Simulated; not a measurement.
## Run report: TaO₂, single-point calculation

TaO₂ (6 atoms in the cell), computed with DFT PBEsol, scalar-relativistic, plane waves, PAW, no spin polarisation.

The structure derives from a Materials Project entry. It belongs to a series of runs on one base structure; here: the database's cell and atoms. Figures and captions count atoms from 1; the log counts them from 0 in places.

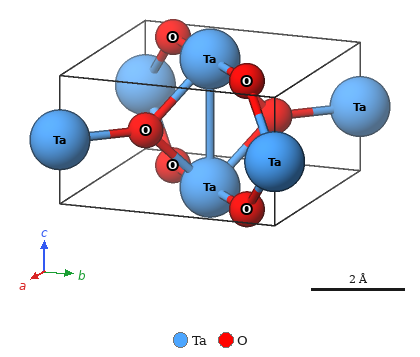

Fig. 1: The input geometry (ball-and-stick view of the cell of the calculation, seen slightly off an axis). Near neighbours in the crystal (not all of them lie inside the picture): Ta has 6 O at 2.02 to 2.09 Å and 2 Ta at 2.88 Å; O has 3 Ta at 2.02 to 2.09 Å.

**Input**
```yaml
crystal:
  lattice:
    - [5.007146, 0.0, 0.0]
    - [0.0, 5.007146, 0.0]
    - [0.0, 0.0, 2.876101]
  atoms:
    - { symbol: Ta, position: [0.0, 0.0, 0.5] }
    - { symbol: Ta, position: [0.5, 0.5, 0.0] }
    - { symbol: O, position: [0.714724, 0.285276, 0.5] }
    - { symbol: O, position: [0.285276, 0.714724, 0.5] }
    - { symbol: O, position: [0.214724, 0.214724, 0.0] }
    - { symbol: O, position: [0.785276, 0.785276, 0.0] }
basis:
  ecutwfc: 420
kpoints:
  mp_grid: { grid: [8, 8, 12] }
hamiltonian:
  xc: pbesol
scf:
  occupations: { method: gaussian, width: 0.1 }
output:
  forces: true
  stress: true
  eigenvalues: true
  populations: true
  write_density: true
  write_potential: true
  elf: true
  volumetric_format: npy
```

Launch command:
```bash
dft run input.yaml --threads 1 --pin off --max-ram 2560MiB --backend cpu --events-out ev --progress --plain --runs-dir out
```

**The program's output**
```
Engine: dft, x86_64-unknown-linux-gnu
Pseudopotentials: kind: paw
Pseudopotential: Ta, paw, valence charge 13, recommended cutoff 420 eV (normal), Ta.paw
Pseudopotential: O, paw, valence charge 6, recommended cutoff 420 eV (normal), O.paw
Functional definition: PBEsol
  exchange = pbesol_x
  correlation = pbesol_c
Crystal: 6 atoms, lattice volume = 72.108 Å³
Basis set: ecut = 420 eV, 1413 PW (Γ), exchange–correlation on 72×72×40 points (8 copies of the dense FFT grid, shifted against one another)
Bands: 31, of which v1, the nominal top of the filled ones, is band 25 counted from 1 (24 counted from 0)
Symmetry: 16 space group operations
Space group: P42/mnm (ITA 136), of the structure as read, at distance tolerance 4.2e-5 Å
k-points: 105 of 768
Non-local potential: Ta, projectors of the file, l = 0: 3, l = 1: 2, l = 2: 2, l = 3: 1
Non-local potential: O, projectors of the file, l = 0: 2, l = 1: 2, l = 2: 1
PAW form: soft (Blöchl's): semilocal exchange-correlation on the pseudo side does not see the compensation charge
PAW frozen core: Ta, regenerated for the run's functional, and the local potential with it (the file was generated under x = pbe(κ = 0.804, μ = 0.2195149727645171), c = pbe(β = 0.06672455060314922))
PAW frozen core: O, regenerated for the run's functional, and the local potential with it (the file was generated under x = pbe(κ = 0.804, μ = 0.2195149727645171), c = pbe(β = 0.06672455060314922))
PAW one-centre angular grid: Ta, 590 points (default); XC on 64 Gauss nodes
PAW one-centre angular grid: O, 110 points (default); XC on 64 Gauss nodes
Initial density: superposition of atomic densities (neutral atoms: chi_scale 0, normalization atom), corrected by the library's trained network
Initial wavefunctions: pseudopotential atomic-orbital guess
Functional: x = pbesol(κ = 0.804, μ = 0.12345679012345678), c = pbesol(β = 0.046)
SCF iter   1: F=—  HF=-21862.022188 eV  |F-HF|=—  |Δ(HF+E_count)|=         —  Δρ=1.71e-2  dr2=1.63e-1  ethr=1.77e-3  ⟨swp⟩=5.5  Hψ=13797  notcnv=0  defer=3
preconditioner: auto → LDOS  [metal: Δε(μ)=0.009 eV  Ē_g=11.055 eV  σ=0.100 eV  W_gap=0.05  n_scr=22 (ndim 8)  ℏωp=25.5 eV  f_vac=0.040  D(μ)=3.38/eV (n_scr^D=38)  β→1.0]
SCF iter   2: F=—  HF=-21862.001613 eV  |F-HF|=—  |Δ(HF+E_count)|=   2.06e-2  Δρ=1.24e-2  dr2=6.50e-2  ethr=3.27e-4  ⟨swp⟩=2.0  Hψ=6356  notcnv=0  defer=106
SCF iter   3: F=—  HF=-21861.984361 eV  |F-HF|=—  |Δ(HF+E_count)|=   1.73e-2  Δρ=8.09e-4  dr2=4.07e-4  ethr=1.30e-4  ⟨swp⟩=2.0  Hψ=5394  notcnv=0  defer=106
SCF iter   4: F=—  HF=-21861.984333 eV  |F-HF|=—  |Δ(HF+E_count)|=   2.88e-5  Δρ=1.53e-4  dr2=1.92e-5  ethr=8.14e-7  ⟨swp⟩=2.0  Hψ=4528  notcnv=0  defer=106
SCF iter   5: F=—  HF=-21861.984282 eV  |F-HF|=—  |Δ(HF+E_count)|=   5.03e-5  Δρ=3.82e-5  dr2=8.53e-7  ethr=3.83e-8  ⟨swp⟩=2.3  Hψ=5053  notcnv=0  defer=106
SCF iter   6: F=-21861.984283 eV  HF=-21861.984283 eV  |F-HF|=3.80e-9  |Δ(HF+E_count)|=   9.61e-8  Δρ=8.44e-6  dr2=2.62e-8  ethr=2.00e-10  ⟨swp⟩=14.3  Hψ=25248  notcnv=0
SCF 1 converged in 6 iterations: F = -21861.984283 eV  dr2 = 2.62e-8
  greatest PAW one-centre occupation: 1.000 electrons in one spin orbital (limit 2), on the Ta atom at site 0 (counted from 0), in its partial waves of l = 0
```

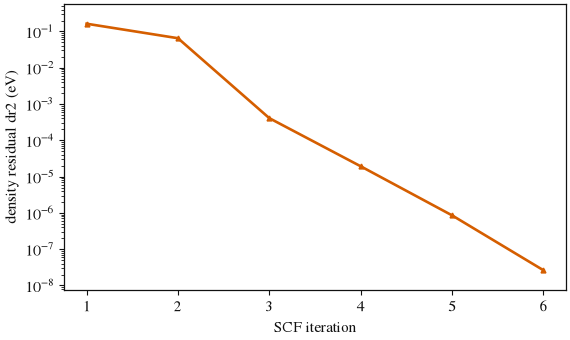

Fig. 2: Convergence of the self-consistent field: density residual dr2 against the SCF iteration. The residual falls at every step.

```
SCF converged after 6 iterations
Free energy (F): -21861.984283 eV
Harris-Foulkes:  -21861.984283 eV  (|F-HF|=3.80e-9)
Internal energy: -21861.967677 eV  (E = F + TS)
E sigma→0 (E₀):  -21861.975980 eV
Entropy (-TS):   -0.016605 eV (-2.768 meV/atom)
Fermi energy:    13.108873 eV
--- Per-component energies (eV) ---
  E_band       = -359.869520
  E_kinetic    = 1426.285388
  E_local      = -2875.875451  (includes V_loc(G=0)·N_el)
  E_nonlocal   = 226.256661
  E_hartree    = 1007.160311
  E_xc         = -722.505979
  E_vxc        = -777.824935  (∫ρ·V_xc dr)
  E_paw        = -17154.474848  (= ΣΔE_a)
  E_vpaw       = -373.039492  (= ΣTr[D̂ρ^β])
  E_aug_tail   = 0.010335  (compensation charges beyond the density's cutoff)
  E_ewald      = -3769.392539
  E_core_change = 0.568445  (= ΣΔE_core)
  E_smearing   = -0.016605  (= −TS)
  E_closure    = 0.000000  (closes the sum)
  Σ components = -21861.984283   (vs F -21861.984283, Δ=0.00e0)
--- Forces (eV/Å), atoms counted from 1 ---
  atom   1  Ta     0.00000000    -0.00000000     0.00000000
  atom   2  Ta     0.00000000     0.00000000     0.00000000
  atom   3  O     -0.12936224     0.12936224     0.00000000
  atom   4  O      0.12936224    -0.12936224     0.00000000
  atom   5  O     -0.12936224    -0.12936224     0.00000000
  atom   6  O      0.12936224     0.12936224     0.00000000
  max |Σ_I F_I| component: 5.55e-17 eV/Å
--- Stress (GPa, compression-positive) ---
       -8.122571       0.000000       0.000000
        0.000000      -8.122571       0.000000
        0.000000       0.000000      -8.605890
  P = ⅓ Tr σ = -8.2837 GPa (-82.837 kbar)
--- Band table (eV; the first three rows and the last of 105) ---
  k-point 0: bands = ["-56.5028", "-56.4982", "-23.2887", "-23.2887", "-22.9849", "-22.9849", "-22.6343", "-22.6074", "-7.8659", "-6.9773", "-6.0309", "-6.0309", "3.7996", "4.3840", "5.0825", "7.1550", "7.1550", "7.5542", "7.5542", "8.7835", "9.2321", "9.2321", "9.5020", "10.0112", "11.3611", "11.7353", "13.5351", "14.8237", "14.8237", "15.8674", "17.0367"]
  k-point 1: bands = ["-56.4994", "-56.4950", "-23.2812", "-23.2812", "-22.9750", "-22.9750", "-22.6967", "-22.6714", "-7.7846", "-6.9227", "-6.0663", "-6.0663", "3.9584", "4.5000", "5.1698", "6.7602", "6.7602", "7.9119", "7.9119", "8.4373", "9.1356", "9.1356", "9.1437", "9.9848", "11.6562", "11.9948", "13.5179", "14.6665", "14.6665", "16.2007", "17.1062"]
  k-point 2: bands = ["-56.4901", "-56.4861", "-23.2607", "-23.2607", "-22.9475", "-22.9475", "-22.8639", "-22.8427", "-7.5599", "-6.7775", "-6.1646", "-6.1646", "4.3927", "4.8062", "5.4288", "6.2978", "6.2978", "7.6736", "8.2703", "8.2703", "8.3453", "8.8340", "8.8340", "9.8765", "12.3743", "12.6856", "13.4978", "14.4093", "14.4093", "16.8340", "17.0202"]
  k-point 104: bands = ["-56.4506", "-56.4506", "-23.5019", "-23.5019", "-23.1807", "-23.1807", "-22.8289", "-22.8289", "-6.6354", "-6.6354", "-6.3444", "-6.3444", "5.3986", "5.3986", "5.5592", "5.5592", "6.4099", "6.4099", "6.6222", "6.6222", "8.5820", "8.5820", "9.3318", "9.3318", "13.7454", "13.7454", "14.2092", "14.2092", "17.2775", "17.2775", "19.0626"]
--- Löwdin populations: 6 sites ---
  site symbol       q [e]
     0     Ta     11.5999
     1     Ta     11.5999
     2      O      6.6473
     3      O      6.6473
     4      O      6.6473
     5      O      6.6473
  spilling = 0.004217 (of n_electrons = 50.000000)
```

**File populations.tsv**
```
# site	symbol	l	j	q
# orbitals = lowdin
# n_electrons = 50.000000
# spilling = 0.004217
0	Ta	0_5S	-	1.968520
0	Ta	0_6S	-	0.472532
0	Ta	1_5P	-	5.984765
0	Ta	2_5D	-	3.174116
1	Ta	0_5S	-	1.968520
1	Ta	0_6S	-	0.472532
1	Ta	1_5P	-	5.984765
1	Ta	2_5D	-	3.174116
2	O	0_2S	-	1.716054
2	O	1_2P	-	4.931271
3	O	0_2S	-	1.716054
3	O	1_2P	-	4.931271
4	O	0_2S	-	1.716054
4	O	1_2P	-	4.931271
5	O	0_2S	-	1.716054
5	O	1_2P	-	4.931271
```

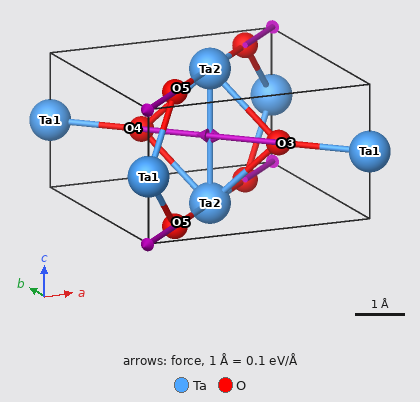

Fig. 3: Forces on the atoms as pink arrows (ball-and-stick view of the cell of the calculation, seen slightly off an axis; atoms are numbered from 1 in the order of the input). The largest act on all 4 O atoms (0.18 eV/Å). The geometry is not a stationary point of this energy.

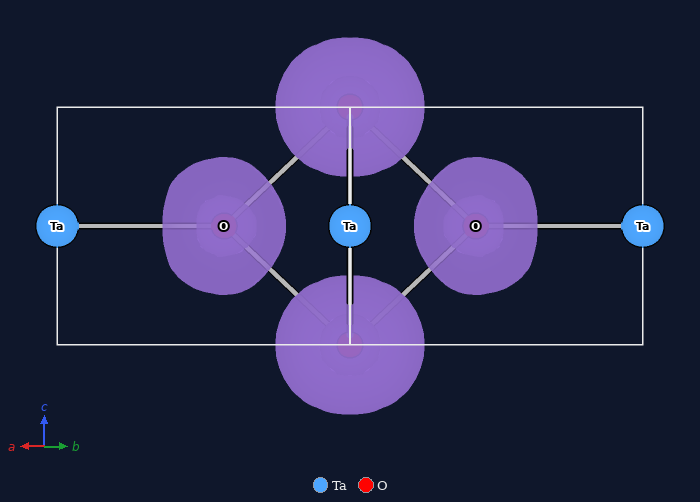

Fig. 4: Isosurface of the ELF at 0.7 (purple), seen along [110]. Only the valence region is drawn (cores and ρ < 0.01 e/Å³ removed). Sticks mark near contacts. The outline is the cell set on symmetry axes. Profiles from the grid: Ta–O (2.02 Å): the ELF peaks at about 0.85 in the valence shell of O, 0.6 Å from its nucleus, and drops to about 0.20 between the two atoms (no shared pair; the contact is polar). Ta–Ta (2.88 Å): the ELF is about 0.35 at the midpoint (no shared electron pair). The fields are those of the smooth PAW valence density.

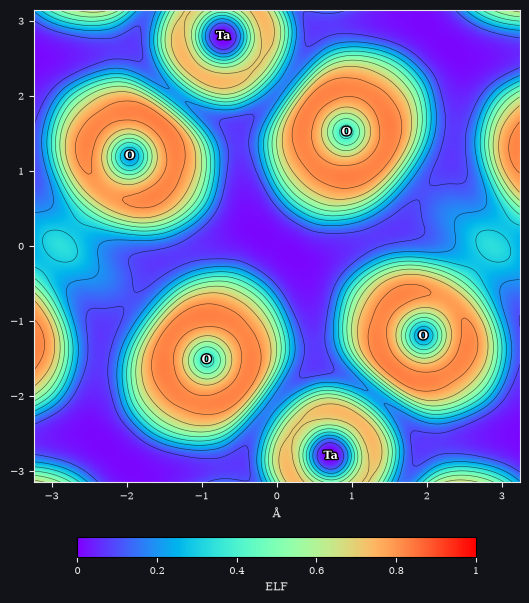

Fig. 5: ELF on the (111) plane of the conventional cell. Ta–O (2.02 Å): the ELF peaks at about 0.85 in the valence shell of O, 0.6 Å from its nucleus, and drops to about 0.20 between the two atoms (a polar contact without a shared pair, in a metal). Ta–O (2.09 Å): the ELF peaks at about 0.80 in the valence shell of O, 0.6 Å from its nucleus, and drops to about 0.15 between the two atoms (no shared pair; the contact is polar). The strong features right at Ta lie inside the PAW spheres (semicore, d or f shells) and say nothing about bonding.

**Summary**

| quantity | value |
| --- | --- |
| outcome | converged |
| space group (tolerance 0.01 Å) | P4₂/mnm (136) |
| electrons treated | 50 |
| free energy | −21861.9843 eV |
| Fermi energy | 13.109 eV |
| gap on the k-point mesh | none (metallic) |
| pressure | −8.28 GPa |
| largest force (length of the vector) | 0.183 eV/Å |
| hardware | 1 thread of Intel Xeon (Sapphire Rapids), 176 GiB of memory available, shared host |
| wall time | 14 s |
| peak memory | 0.47 GiB |

**Remarks**

Spin–orbit coupling is left out, which matters for Ta. The cell is under a tension of 8.3 GPa at this level, so it is not at its equilibrium volume.
